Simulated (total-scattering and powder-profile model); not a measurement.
# SrFe₂As₂ on a powder diffractometer, simulated

SrFe₂As₂ (space group Fmmm, No. 69); a = 5.518 Å, b = 5.578 Å and c = 12.296 Å. The scan is simulated, not measured: kinematic lines for X-rays of 0.8266 Å, an instrument's peak width, crystallites of 25 nm, a background and counting noise; each point is the mean of ten steps.

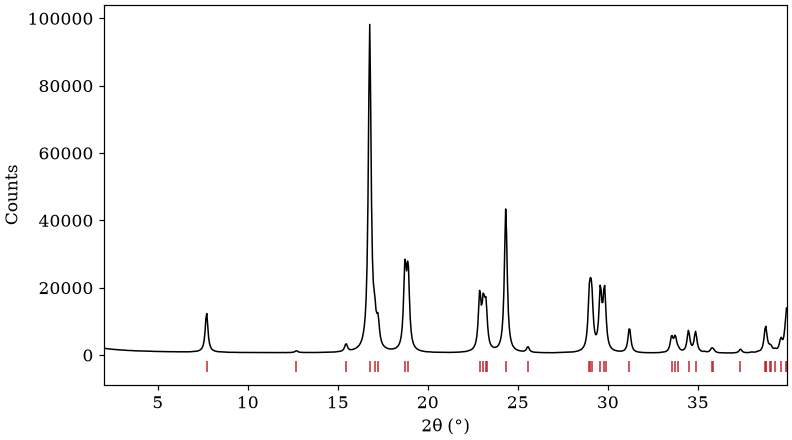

The ticks mark the lines that reach 0.4 % of the strongest. Of the 23 that reach 3 % of the strongest, 18 form maxima of their own and five merge with neighbours. The highest peak, at 16.77°, is (113) with d = 2.834 Å.
